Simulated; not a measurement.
# CH₁₂BNSi₃: a spread of methods and bases, part 2 of 2

Gaussian basis; the settings change from run to run. The steps go on from the part before.

**9. RPA/def2-mTZVP**

This run has atoms shaken by 0.15 Å, density fitting with def2-universal-jkfit, a grid of angular degree 23, correlated electrons set to outside_noble_gas.

in.yaml reads:

```yaml
crystal:
  periodic: [false, false, false]
  atoms:
    - {symbol: B, position_ang: [-1.010465, 0.878110, 1.750601]}
    - {symbol: N, position_ang: [-0.146116, 0.249728, 0.867369]}
    - {symbol: Si, position_ang: [0.399735, -1.383134, 1.159662]}
    - {symbol: C, position_ang: [-1.120233, -2.068489, -0.090722]}
    - {symbol: Si, position_ang: [1.421612, 1.701198, 0.182092]}
    - {symbol: Si, position_ang: [0.885013, 0.936298, -2.149444]}
    - {symbol: H, position_ang: [-1.189251, 2.017418, 1.811131]}
    - {symbol: H, position_ang: [-1.434599, 0.471853, 2.453942]}
    - {symbol: H, position_ang: [0.046410, -1.934075, 2.247882]}
    - {symbol: H, position_ang: [1.537772, -1.659572, 0.280088]}
    - {symbol: H, position_ang: [-2.077313, -1.996830, 0.184213]}
    - {symbol: H, position_ang: [-0.634267, -3.062987, -0.212257]}
    - {symbol: H, position_ang: [-1.123482, -1.797099, -1.056337]}
    - {symbol: H, position_ang: [2.719582, 1.274305, 0.225963]}
    - {symbol: H, position_ang: [0.579473, 2.974600, 0.246546]}
    - {symbol: H, position_ang: [-0.430871, 1.425587, -2.527309]}
    - {symbol: H, position_ang: [1.643606, 1.887492, -2.914913]}
    - {symbol: H, position_ang: [0.953469, -0.101510, -2.492041]}
basis:
  gaussian: {orbitals: def2-mTZVP, fitting: {mean_field: def2-universal-jkfit}, final_grid: {core_spheres: 8, valence_spheres: 7, degree: 23}}
hamiltonian: {xc: {name: PBE0}}
correlation: {method: rpa, electrons: outside_noble_gas}
```

Started as:

```
$ dft run in.yaml --threads 4 --pin off --events-out ev --progress --plain --max-ram 11315MiB
```

What it wrote (excerpt; [...] marks lines left out):

```text
Functional definition: PBE0
  name "PBE0"
  cite "Adamo & Barone, J. Chem. Phys. 110, 6158 (1999) doi:10.1063/1.478522"
  cite "Perdew, Burke & Ernzerhof, Phys. Rev. Lett. 77, 3865 (1996) doi:10.1103/PhysRevLett.77.3865"
  parent pbe
[...]
827 factors; integrals over basis functions are off by at most 6.2e-1 eV
[...]
mean field -27010.75147774 eV, -992.6268082619 hartree, gradient 3.0e-6 eV, S^2 0.000000; 0 other end points of the search recorded, 0 dependent functions left out
18 core orbitals not correlated: weight in the atoms' cores, before any rotation towards them, 1.000 or more for the frozen orbitals, at most 0.000 for the correlated occupied ones
reference -26952.35055973 eV, -990.4806141107 hartree; 18, 18 occupied and 123, 123 virtual orbitals, 827 factors
Total energy: -26980.73743418 eV, -991.5238125054 hartree
```

Wall time 2.9 s (4 threads of Arm Neoverse V2, shared host); peak memory 0.49 GiB.

**10. HF/def2-mTZVPP**

Options: charge -1, multiplicity 2.

in.yaml reads:

```yaml
crystal:
  periodic: [false, false, false]
  atoms:
    - {symbol: B, position_ang: [-1.034661, 0.876128, 1.833119]}
    - {symbol: N, position_ang: [0.017607, 0.413941, 1.020760]}
    - {symbol: Si, position_ang: [0.236284, -1.327873, 0.873056]}
    - {symbol: C, position_ang: [-1.105340, -2.088846, -0.167008]}
    - {symbol: Si, position_ang: [1.050626, 1.511024, 0.120580]}
    - {symbol: Si, position_ang: [0.780558, 1.189383, -2.186784]}
    - {symbol: H, position_ang: [-1.247729, 2.050198, 1.947542]}
    - {symbol: H, position_ang: [-1.721830, 0.075915, 2.411254]}
    - {symbol: H, position_ang: [0.259001, -1.927117, 2.230829]}
    - {symbol: H, position_ang: [1.564614, -1.532076, 0.230399]}
    - {symbol: H, position_ang: [-2.085348, -1.913269, 0.282872]}
    - {symbol: H, position_ang: [-0.958336, -3.168516, -0.254439]}
    - {symbol: H, position_ang: [-1.108119, -1.663622, -1.173532]}
    - {symbol: H, position_ang: [2.474317, 1.266458, 0.482093]}
    - {symbol: H, position_ang: [0.689848, 2.903189, 0.490264]}
    - {symbol: H, position_ang: [-0.617813, 1.505702, -2.587568]}
    - {symbol: H, position_ang: [1.710088, 2.067508, -2.948194]}
    - {symbol: H, position_ang: [1.058632, -0.226928, -2.553643]}
basis:
  gaussian: {orbitals: def2-mTZVPP}
total_charge: -1
magnetization: {spin_polarized: true, initial_magnetization: 1}
hamiltonian: {xc: {name: HF}}
output: {forces: true}
```

The command is unchanged.

What it wrote (excerpt; [...] marks lines left out):

```text
Functional definition: HF
  name "HF"
  cite "Fock, Z. Phys. 61, 126 (1930) doi:10.1007/BF01340294"
  parent pbe
[...]
1901 factors; integrals over basis functions are off by at most 1.3e-3 eV
[...]
mean field -26962.39455530 eV, -990.8497241400 hartree, gradient 2.0e-5 eV, S^2 0.758692; 2 other end points of the search recorded, 0 dependent functions left out
[...]
reference -26962.39455530 eV, -990.8497241400 hartree; 37, 36 occupied and 166, 167 virtual orbitals, 1901 factors
Total energy: -26962.39455530 eV, -990.8497241400 hartree
Atom 0 at    -1.034661     0.876128     1.833119 Å, force    -2.645893     1.288294     1.959594 eV/Å
Atom 1 at     0.017607     0.413941     1.020760 Å, force     3.890944    -1.909413    -2.974321 eV/Å
Atom 2 at     0.236284    -1.327873     0.873056 Å, force    -0.021996     2.364936     0.605482 eV/Å
[...]
Atom 8 at     0.259001    -1.927117     2.230829 Å, force     0.036994    -0.237117    -0.175880 eV/Å
Atom 9 at     1.564614    -1.532076     0.230399 Å, force    -0.054476    -0.257972    -0.046967 eV/Å
Atom 10 at    -2.085348    -1.913269     0.282872 Å, force     0.296098     0.020778    -0.123337 eV/Å
Atom 11 at    -0.958336    -3.168516    -0.254439 Å, force    -0.092349     0.107396    -0.062256 eV/Å
Atom 12 at    -1.108119    -1.663622    -1.173532 Å, force    -0.013619    -0.087433     0.250532 eV/Å
Atom 13 at     2.474317     1.266458     0.482093 Å, force     0.067325     0.167947    -0.201162 eV/Å
Atom 14 at     0.689848     2.903189     0.490264 Å, force     0.252193    -0.061062    -0.210554 eV/Å
Atom 15 at    -0.617813     1.505702    -2.587568 Å, force     0.199475    -0.043316    -0.121000 eV/Å
Atom 16 at     1.710088     2.067508    -2.948194 Å, force    -0.076419    -0.089812    -0.213805 eV/Å
Atom 17 at     1.058632    -0.226928    -2.553643 Å, force     0.005919     0.181647    -0.137442 eV/Å
Dipole moment:     0.943908    -0.645776    -1.463352 e Å
```

Run time: 20 s. Hardware: 4 threads of Arm Neoverse V2, shared host; peak memory 0.86 GiB.

Largest force 5.257 eV/Å, ⟨S²⟩ 0.759.

**11. The runs in one table**

```csv
level,charge,multiplicity,geometry,functions,energy (eV),time
PBE0-DH/cc-pVTZ-DK,0,1,relaxed,360,-27071.039,40 s
PBE0-DH/def2-SVPD,0,1,shaken,228,-27000.639,29 s
B3LYP/6-31G*,1,2,shaken,126,-27010.632,5.5 s
wB97/aug-cc-pVDZ,0,1,relaxed,258,-27032.089,19 s
r2SCANh/6-31G*,0,1,relaxed,126,-27027.564,13 s
B3LYP/cc-pVTZ-DK,0,1,relaxed,360,-27089.045,7.5 s
B2PLYP/STO-3G,0,1,relaxed,54,-26740.659,1.6 s
RPA/def2-mTZVP,0,1,shaken,159,-26980.737,2.9 s
HF/def2-mTZVPP,-1,2,relaxed,203,-26962.395,20 s
```

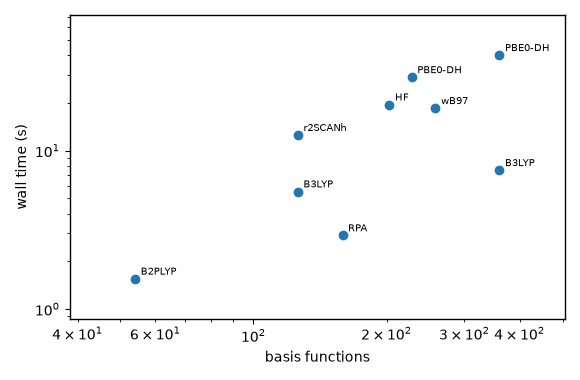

Wall time against the number of basis functions (shared host).

**12. Outcome**

This closing draws on all 2 parts.

| quantity | value |
| --- | --- |
| runs | 9 |
| quickest | B2PLYP/STO-3G, 1.6 s |
| slowest | PBE0-DH/cc-pVTZ-DK, 40 s |
| spread of total energies, same state and geometry | 348.4 eV |
| dipole, same state and geometry | 1.02 to 1.02 D |

Run time spans a factor of 26, from B2PLYP/STO-3G to PBE0-DH/cc-pVTZ-DK. The jobs differ in tasks and options as well as level. The totals spread over 348 eV; they can't be compared across methods or bases. Some of these runs are scalar-relativistic and others not, which shifts the totals of all-electron atoms past neon by several eV an atom and more; core potentials, where a basis has them, take the core out of the total altogether. At the PBE0-D4/def2-TZVP geometry and in the same state, the sound runs without point charges leave forces up to 0.74 eV/Å (wB97/aug-cc-pVDZ).
